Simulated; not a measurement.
# FGeH9Si3: single points with varied inputs

How do the results and run time of FGeH9Si3 respond when the settings are drawn wide?

The runs use an electronic-structure code, Gaussian basis; the settings change from run to run.

## Step 1: The relaxed structure

The geometry comes from an earlier relaxation with PBE0-D4 in a triple-zeta def2 set; it is a stationary point, not always the lowest conformer.

SMILES `[F][Ge]([SiH3])([SiH3])[SiH3]`, 14 atoms, charge 0, spin multiplicity 1.

Atoms are counted from 1 here; the program's logs count them from 0.

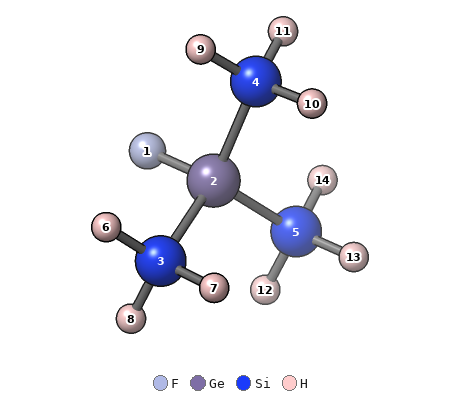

The structure; fluorine light blue, germanium purple, silicon blue, hydrogen pink; atoms are numbered from 1 in the order of the file.

## Step 2: B97M-V/6-31G*

Options: coordinates scaled by 0.92, relativity set to none.

The input, in.yaml:

```yaml
crystal:
  periodic: [false, false, false]
  atoms:
    - {symbol: F, position_ang: [-1.929493, -0.813357, 0.228543]}
    - {symbol: Ge, position_ang: [-0.438794, -0.186545, 0.053626]}
    - {symbol: Si, position_ang: [0.311619, 0.129794, 2.096809]}
    - {symbol: Si, position_ang: [-0.713931, 1.688216, -1.063195]}
    - {symbol: Si, position_ang: [0.708219, -1.694234, -1.063962]}
    - {symbol: H, position_ang: [-0.499397, 1.000157, 2.769508]}
    - {symbol: H, position_ang: [1.569720, 0.661913, 2.008121]}
    - {symbol: H, position_ang: [0.371380, -1.058728, 2.768858]}
    - {symbol: H, position_ang: [-1.511466, 2.546317, -0.359336]}
    - {symbol: H, position_ang: [0.517346, 2.259404, -1.240743]}
    - {symbol: H, position_ang: [-1.273368, 1.434651, -2.284072]}
    - {symbol: H, position_ang: [0.772387, -2.861761, -0.356426]}
    - {symbol: H, position_ang: [1.974759, -1.209649, -1.250767]}
    - {symbol: H, position_ang: [0.129152, -1.923041, -2.280560]}
basis:
  gaussian: {orbitals: "6-31G*"}
hamiltonian: {xc: {name: B97M-V}, pseudopotentials: {relativity: none}}
output: {forces: true}
```

Run with:

```sh
> dft run in.yaml --threads 4 --pin off --events-out ev --progress --plain --max-ram 11315MiB
```

Standard output:

```text
Functional definition: B97M-V
  name "B97M-V"
  cite "Mardirossian & Head-Gordon, J. Chem. Phys. 142, 074111 (2015) doi:10.1063/1.4907719"
  cite "Becke, J. Chem. Phys. 107, 8554 (1997) doi:10.1063/1.475007"
  cite "Vydrov & Van Voorhis, J. Chem. Phys. 133, 244103 (2010) doi:10.1063/1.3521275"
  # Of w^i u^j: cxij and so on, Table III.
  parameter cx00 = 1.000
  parameter cx01 = 1.308
  parameter cx02 = 1.901
  parameter cx10 = 0.416
  parameter cx11 = 3.070
  parameter css00 = 1.000
  parameter css02 = -1.855
  parameter css10 = -5.668
  parameter css32 = -20.497
  parameter css42 = -20.364
  parameter cos00 = 1.000
  parameter cos01 = 1.573
  parameter cos03 = -6.298
  parameter cos10 = 2.535
  parameter cos32 = -6.427
  parameter b = 6.0
  parameter c = 0.01
  gx(w, u) = cx00 + cx01*u + cx02*u^2 + (cx10 + cx11*u)*w
  gss(w, u) = css00 + css02*u^2 + css10*w + (css32*w^3 + css42*w^4)*u^2
  gos(w, u) = cos00 + cos01*u + cos03*u^3 + cos10*w + cos32*w^3*u^2
  exchange = spin_sum(e_x_unif_s*gx(b97_w, b97_u_x))
  correlation = spin_sum(e_c_pw_mod_same_spin*gss(b97_w, b97_u_same))
      + integral(e_c_pw_mod_opposite_spin*gos(b97_w_opposite, b97_u_opposite)) + vv10(b, c)
1509 factors; their error is unknown
mean field evaluation 1: about -82984.2283 eV, gradient 3.4e1 eV
mean field evaluation 2: about -82982.0271 eV, gradient 5.4e1 eV
mean field evaluation 4: about -82986.4676 eV, gradient 1.6e0 eV
mean field evaluation 8: about -82986.3611 eV, gradient 4.4e-2 eV
mean field -82986.36108517 eV, -3049.6925197040 hartree, gradient 5.8e-5 eV, S^2 0.000000; 0 other end points of the search recorded, 0 dependent functions left out
the calculation of the forces begins
reference -82986.36116285 eV, -3049.6925225590 hartree; 46, 46 occupied and 79, 79 virtual orbitals, 1509 factors
Total energy: -82986.36116285 eV, -3049.6925225590 hartree
Atom 0 at    -1.929493    -0.813357     0.228543 Å, force    -5.246426    -2.206917     0.616179 eV/Å
Atom 1 at    -0.438794    -0.186545     0.053626 Å, force     2.784421     1.170307    -0.325707 eV/Å
Atom 2 at     0.311619     0.129794     2.096809 Å, force    -0.022692    -0.010854    -0.189077 eV/Å
Atom 3 at    -0.713931     1.688216    -1.063195 Å, force     0.067375    -0.149634     0.094955 eV/Å
Atom 4 at     0.708219    -1.694234    -1.063962 Å, force    -0.058354     0.152001     0.098157 eV/Å
Atom 5 at    -0.499397     1.000157     2.769508 Å, force    -1.687086     1.841059     1.497757 eV/Å
Atom 6 at     1.569720     0.661913     2.008121 Å, force     2.664677     1.126767    -0.089896 eV/Å
Atom 7 at     0.371380    -1.058728     2.768858 Å, force     0.146024    -2.493497     1.496743 eV/Å
Atom 8 at    -1.511466     2.546317    -0.359336 Å, force    -1.699296     1.876711     1.438647 eV/Å
Atom 9 at     0.517346     2.259404    -1.240743 Å, force     2.560665     1.281695    -0.423260 eV/Å
Atom 10 at    -1.273368     1.434651    -2.284072 Å, force    -1.197820    -0.463749    -2.613456 eV/Å
Atom 11 at     0.772387    -2.861761    -0.356426 Å, force     0.170952    -2.521781     1.445692 eV/Å
Atom 12 at     1.974759    -1.209649    -1.250767 Å, force     2.700766     0.942210    -0.442292 eV/Å
Atom 13 at     0.129152    -1.923041    -2.280560 Å, force    -1.183204    -0.544320    -2.604444 eV/Å
Dipole moment:     0.249964     0.104867    -0.029120 e Å
```

It took 2.5 s on 4 threads of AMD EPYC 9R45, shared host; peak memory 0.32 GiB.

Largest force 5.725 eV/Å, dipole 1.31 D.

## Step 3: rPW86-PBE/cc-pVDZ

This run has multiplicity 3, rVV10 dispersion, the search for lower states set to light.

The input, in.yaml:

```yaml
crystal:
  periodic: [false, false, false]
  atoms:
    - {symbol: F, position_ang: [-2.097275, -0.884084, 0.248416]}
    - {symbol: Ge, position_ang: [-0.476950, -0.202766, 0.058289]}
    - {symbol: Si, position_ang: [0.338716, 0.141080, 2.279141]}
    - {symbol: Si, position_ang: [-0.776012, 1.835017, -1.155647]}
    - {symbol: Si, position_ang: [0.769803, -1.841559, -1.156481]}
    - {symbol: H, position_ang: [-0.542823, 1.087128, 3.010335]}
    - {symbol: H, position_ang: [1.706217, 0.719471, 2.182740]}
    - {symbol: H, position_ang: [0.403674, -1.150791, 3.009629]}
    - {symbol: H, position_ang: [-1.642898, 2.767736, -0.390583]}
    - {symbol: H, position_ang: [0.562333, 2.455874, -1.348634]}
    - {symbol: H, position_ang: [-1.384096, 1.559404, -2.482687]}
    - {symbol: H, position_ang: [0.839551, -3.110610, -0.387419]}
    - {symbol: H, position_ang: [2.146477, -1.314836, -1.359530]}
    - {symbol: H, position_ang: [0.140383, -2.090262, -2.478870]}
basis:
  gaussian: {orbitals: cc-pVDZ}
magnetization: {spin_polarized: true, initial_magnetization: 2}
hamiltonian: {xc: {name: rPW86-PBE}, dispersion: rvv10}
scf: {lower_state_search: light}
output: {forces: true}
```

The command is unchanged.

Standard output (excerpt; [...] marks lines left out):

```text
Functional definition: rPW86-PBE+rVV10
  name "rPW86-PBE+rVV10"
  cite "Murray, Lee & Langreth, J. Chem. Theory Comput. 5, 2754 (2009) doi:10.1021/ct900365q"
  cite "Perdew, Burke & Ernzerhof, Phys. Rev. Lett. 77, 3865 (1996) doi:10.1103/PhysRevLett.77.3865"
  cite "Vydrov & Van Voorhis, J. Chem. Phys. 133, 244103 (2010) doi:10.1063/1.3521275"
  cite "Sabatini, Gorni & de Gironcoli, Phys. Rev. B 87, 041108(R) (2013) doi:10.1103/PhysRevB.87.041108"
  parent "pbe"
[...]
1747 factors; their error is unknown
[...]
mean field -83051.60279359 eV, -3052.0901082662 hartree, gradient 2.6e-6 eV, S^2 2.002577; 14 other end points of the search recorded, 0 dependent functions left out
[...]
reference -83051.60293964 eV, -3052.0901136333 hartree; 47, 45 occupied and 93, 95 virtual orbitals, 1747 factors
Total energy: -83051.60293964 eV, -3052.0901136333 hartree
[...]
Atom 4 at     0.769803    -1.841559    -1.156481 Å, force     0.017370    -0.088822     0.674097 eV/Å
Atom 5 at    -0.542823     1.087128     3.010335 Å, force    -0.280816     0.408022     0.070563 eV/Å
Atom 6 at     1.706217     0.719471     2.182740 Å, force     0.451774     0.192513    -0.013797 eV/Å
Atom 7 at     0.403674    -1.150791     3.009629 Å, force     0.095702    -0.485027     0.067106 eV/Å
Atom 8 at    -1.642898     2.767736    -0.390583 Å, force    -0.192002     0.342920     0.142770 eV/Å
Atom 9 at     0.562333     2.455874    -1.348634 Å, force     0.320858     0.259847    -0.158996 eV/Å
Atom 10 at    -1.384096     1.559404    -2.482687 Å, force    -0.156453    -0.194311    -0.436347 eV/Å
Atom 11 at     0.839551    -3.110610    -0.387419 Å, force     0.111923    -0.374489     0.144066 eV/Å
Atom 12 at     2.146477    -1.314836    -1.359530 Å, force     0.408164     0.050542    -0.161851 eV/Å
Atom 13 at     0.140383    -2.090262    -2.478870 Å, force    -0.248599     0.018479    -0.437563 eV/Å
Dipole moment:     0.374893     0.158186     0.119974 e Å
```

Wall time 42 s (4 threads of AMD EPYC 9R45, shared host); peak memory 0.74 GiB.

Largest force 2.508 eV/Å, dipole 2.04 D, ⟨S²⟩ 2.003.

## Step 4: PBE0-DH/aug-pcseg-2

Options: the search for lower states set to off.

Changes to in.yaml since step 3:

```diff
@@ -18,6 +18,5 @@
 basis:
-  gaussian: {orbitals: cc-pVDZ}
-magnetization: {spin_polarized: true, initial_magnetization: 2}
-hamiltonian: {xc: {name: rPW86-PBE}, dispersion: rvv10}
-scf: {lower_state_search: light}
+  gaussian: {orbitals: aug-pcseg-2}
+hamiltonian: {xc: {name: PBE0-DH}}
+scf: {lower_state_search: off}
 output: {forces: true}
```

Same command.

Standard output (excerpt; [...] marks lines left out):

```text
Functional definition: PBE0-DH
  name "PBE0-DH"
  cite "Brémond & Adamo, J. Chem. Phys. 135, 024106 (2011) doi:10.1063/1.3604569"
  cite "Perdew, Burke & Ernzerhof, Phys. Rev. Lett. 77, 3865 (1996) doi:10.1103/PhysRevLett.77.3865"
[...]
2857 factors; integrals over basis functions are off by at most 7.8e-4 eV
[...]
mean field -82990.75125872 eV, -3049.8538556063 hartree, gradient 4.2e-6 eV, S^2 0.000000; 0 other end points of the search recorded, 0 dependent functions left out
25 core orbitals not correlated: weight in the atoms' cores, before any rotation towards them, 1.000 or more for the frozen orbitals, at most 0.000 for the correlated occupied ones
reference -82990.75130047 eV, -3049.8538571406 hartree; 21, 21 occupied and 416, 416 virtual orbitals, 2857 factors
second order -27.91170383 eV of doubles, -0.00000000 eV of singles
[...]
Atom 5 at    -0.542823     1.087128     3.010335 Å, force     0.065127    -0.070813    -0.057310 eV/Å
Atom 6 at     1.706217     0.719471     2.182740 Å, force    -0.099808    -0.042369     0.003548 eV/Å
Atom 7 at     0.403674    -1.150791     3.009629 Å, force    -0.005566     0.096103    -0.057154 eV/Å
Atom 8 at    -1.642898     2.767736    -0.390583 Å, force     0.065243    -0.071903    -0.055661 eV/Å
Atom 9 at     0.562333     2.455874    -1.348634 Å, force    -0.096094    -0.047656     0.015708 eV/Å
Atom 10 at    -1.384096     1.559404    -2.482687 Å, force     0.046084     0.018174     0.100298 eV/Å
Atom 11 at     0.839551    -3.110610    -0.387419 Å, force    -0.006680     0.096730    -0.056130 eV/Å
Atom 12 at     2.146477    -1.314836    -1.359530 Å, force    -0.101187    -0.035635     0.016827 eV/Å
Atom 13 at     0.140383    -2.090262    -2.478870 Å, force     0.045909     0.020891     0.099931 eV/Å
Dipole moment:     0.395952     0.166263    -0.046281 e Å
Checks for a lower state left out: starts, cluster_reference, orbital_swaps, neighbouring_geometries, increment
```

Wall time 30 s (4 threads of AMD EPYC 9R45, shared host); peak memory 3.4 GiB.

Largest force 0.270 eV/Å, dipole 2.07 D.

## Step 5: SPW92/cc-pVTZ

Options: atoms shaken by 0.15 Å, high accuracy.

The input, in.yaml:

```yaml
crystal:
  periodic: [false, false, false]
  atoms:
    - {symbol: F, position_ang: [-2.171344, -0.642130, 0.033372]}
    - {symbol: Ge, position_ang: [-0.316445, -0.224531, 0.028961]}
    - {symbol: Si, position_ang: [0.247267, -0.050340, 2.464504]}
    - {symbol: Si, position_ang: [-0.695835, 1.727798, -1.238404]}
    - {symbol: Si, position_ang: [0.623083, -2.080867, -1.136433]}
    - {symbol: H, position_ang: [-0.590660, 1.340100, 3.331685]}
    - {symbol: H, position_ang: [2.023693, 0.841144, 2.059553]}
    - {symbol: H, position_ang: [0.181300, -1.106334, 2.952645]}
    - {symbol: H, position_ang: [-1.494369, 2.803014, -0.397354]}
    - {symbol: H, position_ang: [0.320321, 2.526230, -1.515475]}
    - {symbol: H, position_ang: [-1.592330, 1.542012, -2.418484]}
    - {symbol: H, position_ang: [0.847481, -3.081397, -0.403949]}
    - {symbol: H, position_ang: [2.383951, -1.157489, -1.399258]}
    - {symbol: H, position_ang: [0.135798, -2.453947, -2.248145]}
basis:
  gaussian: {orbitals: cc-pVTZ}
hamiltonian: {xc: {name: SPW92}}
accuracy: high
```

The command is unchanged.

Standard output:

```text
Functional definition: SPW92
  name "SPW92"
  cite "Dirac, Proc. Camb. Phil. Soc. 26, 376 (1930) doi:10.1017/S0305004100016108"
  cite "Slater, Phys. Rev. 81, 385 (1951) doi:10.1103/PhysRev.81.385"
  cite "Perdew & Wang, Phys. Rev. B 45, 13244 (1992) doi:10.1103/PhysRevB.45.13244"
  exchange = slater_x
  correlation = pw_c
5256 factors; integrals over basis functions are off by at most 2.8e-8 eV
mean field evaluation 1: about -82807.0709 eV, gradient 4.9e1 eV
mean field evaluation 2: about -82775.9100 eV, gradient 1.5e2 eV
mean field evaluation 4: about -82811.5826 eV, gradient 1.0e1 eV
mean field evaluation 8: about -82811.7696 eV, gradient 4.9e-1 eV
mean field evaluation 16: about -82811.7701 eV, gradient 1.1e-4 eV
mean field -82811.77012456 eV, -3043.2764202437 hartree, gradient 3.9e-8 eV, S^2 0.000000; 0 other end points of the search recorded, 0 dependent functions left out
reference -82811.77012994 eV, -3043.2764204414 hartree; 46, 46 occupied and 255, 255 virtual orbitals, 5256 factors
Total energy: -82811.77012994 eV, -3043.2764204414 hartree
```

Run time: 6.5 s. Hardware: 4 threads of AMD EPYC 9R45, shared host; peak memory 2.5 GiB.

## Step 6: PBE/def2-TZVPP

This run has high accuracy.

The input, in.yaml:

```yaml
crystal:
  periodic: [false, false, false]
  atoms:
    - {symbol: F, position_ang: [-2.097275, -0.884084, 0.248416]}
    - {symbol: Ge, position_ang: [-0.476950, -0.202766, 0.058289]}
    - {symbol: Si, position_ang: [0.338716, 0.141080, 2.279141]}
    - {symbol: Si, position_ang: [-0.776012, 1.835017, -1.155647]}
    - {symbol: Si, position_ang: [0.769803, -1.841559, -1.156481]}
    - {symbol: H, position_ang: [-0.542823, 1.087128, 3.010335]}
    - {symbol: H, position_ang: [1.706217, 0.719471, 2.182740]}
    - {symbol: H, position_ang: [0.403674, -1.150791, 3.009629]}
    - {symbol: H, position_ang: [-1.642898, 2.767736, -0.390583]}
    - {symbol: H, position_ang: [0.562333, 2.455874, -1.348634]}
    - {symbol: H, position_ang: [-1.384096, 1.559404, -2.482687]}
    - {symbol: H, position_ang: [0.839551, -3.110610, -0.387419]}
    - {symbol: H, position_ang: [2.146477, -1.314836, -1.359530]}
    - {symbol: H, position_ang: [0.140383, -2.090262, -2.478870]}
basis:
  gaussian: {orbitals: def2-TZVPP}
hamiltonian: {xc: {name: PBE}}
accuracy: high
output: {forces: true}
```

Launched as before.

Standard output (excerpt; [...] marks lines left out):

```text
Functional definition: PBE
  name "PBE"
  cite "Perdew, Burke & Ernzerhof, Phys. Rev. Lett. 77, 3865 (1996) doi:10.1103/PhysRevLett.77.3865"
  parent pbe
[...]
5743 factors; integrals over basis functions are off by at most 4.1e-8 eV
[...]
mean field -82993.83688649 eV, -3049.9672503354 hartree, gradient 3.2e-8 eV, S^2 0.000000; 0 other end points of the search recorded, 0 dependent functions left out
[...]
reference -82993.83689204 eV, -3049.9672505392 hartree; 46, 46 occupied and 285, 285 virtual orbitals, 5743 factors
Total energy: -82993.83689204 eV, -3049.9672505392 hartree
Atom 0 at    -2.097275    -0.884084     0.248416 Å, force    -0.565571    -0.238317     0.066755 eV/Å
Atom 1 at    -0.476950    -0.202766     0.058289 Å, force     0.442548     0.186613    -0.052193 eV/Å
Atom 2 at     0.338716     0.141080     2.279141 Å, force    -0.007718    -0.003549    -0.009580 eV/Å
[...]
Atom 4 at     0.769803    -1.841559    -1.156481 Å, force    -0.009620     0.005199     0.006423 eV/Å
Atom 5 at    -0.542823     1.087128     3.010335 Å, force    -0.086191     0.098315     0.087839 eV/Å
Atom 6 at     1.706217     0.719471     2.182740 Å, force     0.142122     0.059963     0.004114 eV/Å
Atom 7 at     0.403674    -1.150791     3.009629 Å, force     0.010436    -0.130349     0.087883 eV/Å
Atom 8 at    -1.642898     2.767736    -0.390583 Å, force    -0.091393     0.106879     0.071056 eV/Å
Atom 9 at     0.562333     2.455874    -1.348634 Å, force     0.132201     0.075039    -0.026920 eV/Å
Atom 10 at    -1.384096     1.559404    -2.482687 Å, force    -0.064838    -0.016597    -0.142692 eV/Å
Atom 11 at     0.839551    -3.110610    -0.387419 Å, force     0.013252    -0.139772     0.071270 eV/Å
Atom 12 at     2.146477    -1.314836    -1.359530 Å, force     0.145645     0.042482    -0.027585 eV/Å
Atom 13 at     0.140383    -2.090262    -2.478870 Å, force    -0.057840    -0.035250    -0.142255 eV/Å
Dipole moment:     0.347490     0.145899    -0.040609 e Å
```

Wall time 11 s (4 threads of AMD EPYC 9R45, shared host); peak memory 3 GiB.

Largest force 0.617 eV/Å, dipole 1.82 D.

## Step 7: rPW86-PBE/def2-mTZVP

Set apart from the defaults: rVV10 dispersion, the search for lower states set to light.

Changes to in.yaml since step 6:

```diff
@@ -18,5 +18,5 @@
 basis:
-  gaussian: {orbitals: def2-TZVPP}
-hamiltonian: {xc: {name: PBE}}
-accuracy: high
+  gaussian: {orbitals: def2-mTZVP}
+hamiltonian: {xc: {name: rPW86-PBE}, dispersion: rvv10}
+scf: {lower_state_search: light}
 output: {forces: true}
```

Launched as before.

Standard output (excerpt; [...] marks lines left out):

```text
Functional definition: rPW86-PBE+rVV10
  name "rPW86-PBE+rVV10"
  cite "Murray, Lee & Langreth, J. Chem. Theory Comput. 5, 2754 (2009) doi:10.1021/ct900365q"
  cite "Perdew, Burke & Ernzerhof, Phys. Rev. Lett. 77, 3865 (1996) doi:10.1103/PhysRevLett.77.3865"
  cite "Vydrov & Van Voorhis, J. Chem. Phys. 133, 244103 (2010) doi:10.1063/1.3521275"
  cite "Sabatini, Gorni & de Gironcoli, Phys. Rev. B 87, 041108(R) (2013) doi:10.1103/PhysRevB.87.041108"
  parent "pbe"
[...]
1524 factors; their error is unknown
[...]
mean field -83058.89665590 eV, -3052.3581527619 hartree, gradient 1.7e-5 eV, S^2 0.000000; 0 other end points of the search recorded, 0 dependent functions left out
[...]
reference -83058.89681826 eV, -3052.3581587287 hartree; 46, 46 occupied and 102, 102 virtual orbitals, 1524 factors
Total energy: -83058.89681826 eV, -3052.3581587287 hartree
[...]
Atom 4 at     0.769803    -1.841559    -1.156481 Å, force     0.023291    -0.060043    -0.036716 eV/Å
Atom 5 at    -0.542823     1.087128     3.010335 Å, force    -0.064509     0.078006     0.074915 eV/Å
Atom 6 at     1.706217     0.719471     2.182740 Å, force     0.122010     0.051452     0.013922 eV/Å
Atom 7 at     0.403674    -1.150791     3.009629 Å, force     0.010964    -0.100639     0.074985 eV/Å
Atom 8 at    -1.642898     2.767736    -0.390583 Å, force    -0.071767     0.089532     0.051859 eV/Å
Atom 9 at     0.562333     2.455874    -1.348634 Å, force     0.108529     0.072017    -0.028125 eV/Å
Atom 10 at    -1.384096     1.559404    -2.482687 Å, force    -0.050965    -0.006982    -0.114950 eV/Å
Atom 11 at     0.839551    -3.110610    -0.387419 Å, force     0.014370    -0.113686     0.052003 eV/Å
Atom 12 at     2.146477    -1.314836    -1.359530 Å, force     0.126951     0.027615    -0.028619 eV/Å
Atom 13 at     0.140383    -2.090262    -2.478870 Å, force    -0.041100    -0.031942    -0.114593 eV/Å
Dipole moment:     0.378921     0.159109    -0.044293 e Å
```

Wall time 2.5 s (4 threads of AMD EPYC 9R45, shared host); peak memory 0.33 GiB.

Largest force 1.041 eV/Å, dipole 1.99 D.

## Step 8: RPA/def2-SVPD

This run has coordinates scaled by 0.96, a point charge of 1.00 e beside it.

The input, in.yaml:

```yaml
crystal:
  periodic: [false, false, false]
  atoms:
    - {symbol: F, position_ang: [-2.013384, -0.848720, 0.238479]}
    - {symbol: Ge, position_ang: [-0.457872, -0.194656, 0.055958]}
    - {symbol: Si, position_ang: [0.325168, 0.135437, 2.187975]}
    - {symbol: Si, position_ang: [-0.744972, 1.761616, -1.109421]}
    - {symbol: Si, position_ang: [0.739011, -1.767897, -1.110222]}
    - {symbol: H, position_ang: [-0.521110, 1.043643, 2.889921]}
    - {symbol: H, position_ang: [1.637968, 0.690692, 2.095431]}
    - {symbol: H, position_ang: [0.387527, -1.104759, 2.889243]}
    - {symbol: H, position_ang: [-1.577182, 2.657027, -0.374960]}
    - {symbol: H, position_ang: [0.539840, 2.357639, -1.294689]}
    - {symbol: H, position_ang: [-1.328732, 1.497027, -2.383379]}
    - {symbol: H, position_ang: [0.805969, -2.986186, -0.371923]}
    - {symbol: H, position_ang: [2.060618, -1.262243, -1.305149]}
    - {symbol: H, position_ang: [0.134767, -2.006651, -2.379715]}
basis:
  gaussian: {orbitals: def2-SVPD, point_charges: [{charge: 1.00, position_ang: [4.863, -0.807, 0.245]}]}
hamiltonian: {xc: {name: HF}}
correlation: {method: rpa}
```

The command is unchanged.

Standard output:

```text
Functional definition: HF
  name "HF"
  cite "Fock, Z. Phys. 61, 126 (1930) doi:10.1007/BF01340294"
  parent pbe
  exchange = exact_x
  correlation = 0
1989 factors; integrals over basis functions are off by at most 1.0e-3 eV
mean field evaluation 1: about -82889.6242 eV, gradient 3.1e1 eV
mean field evaluation 2: about -82889.6613 eV, gradient 3.2e1 eV
mean field evaluation 4: about -82892.7379 eV, gradient 3.9e0 eV
mean field evaluation 8: about -82892.8235 eV, gradient 1.5e-1 eV
mean field -82892.82365056 eV, -3046.2550823842 hartree, gradient 9.3e-7 eV, S^2 0.000000; 0 other end points of the search recorded, 0 dependent functions left out
25 core orbitals not correlated: weight in the atoms' cores, before any rotation towards them, 1.000 or more for the frozen orbitals, at most 0.000 for the correlated occupied ones
reference -82892.82365056 eV, -3046.2550823842 hartree; 21, 21 occupied and 159, 159 virtual orbitals, 1989 factors
Total energy: -82917.47576206 eV, -3047.1610307722 hartree
```

Wall time 2.5 s (4 threads of AMD EPYC 9R45, shared host); peak memory 0.72 GiB.

(Continued in part 2 of 2.)
